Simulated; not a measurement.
# Light absorbed by a sheet of TiO₂

A sheet of TiO₂, a = 2.989 Å in the plane. Its cell was built from a single layer of TiS₂, with all S replaced by O. The response was computed with r²SCAN, for independent particles, on a mesh of 18 × 18 × 1 k-points, with Gaussian lines of 0.25 eV full width. The curve is for a free sheet in a vacuum, with light falling on it at a right angle.

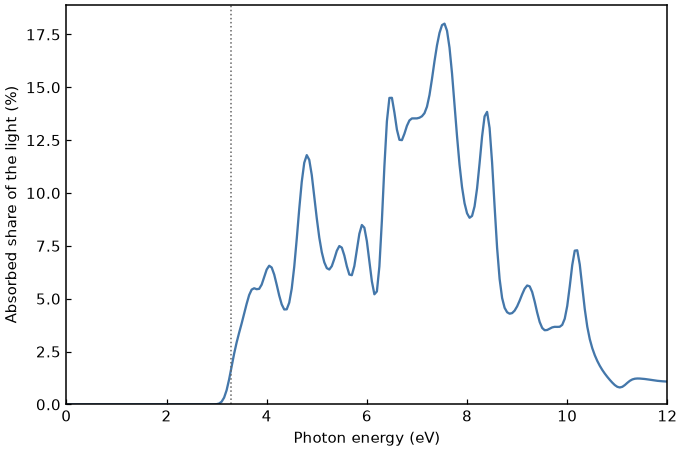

The dotted line marks the smallest vertical gap on the mesh, 3.28 eV. In the range drawn absorption is strongest at 7.5 eV, where the sheet takes up 18.0 % of the light. The first maximum lies at 4.1 eV with 6.6 %.

The attraction between electron and hole, which binds excitons especially strongly in sheets, is left out. Local fields are left out too. r²SCAN as a rule gives too small a gap, which the missing attraction, strong in sheets, offsets in part. Whether the sheet is stable in this form isn't tested.

The run (SCF and optical response, r2SCAN, TiO2, 3 atoms, k-mesh 10×10×1, cutoff 500 eV, dense mesh 18×18×1) took 15 s on 4 threads of Intel Xeon 6975P-C (Granite Rapids), shared host.
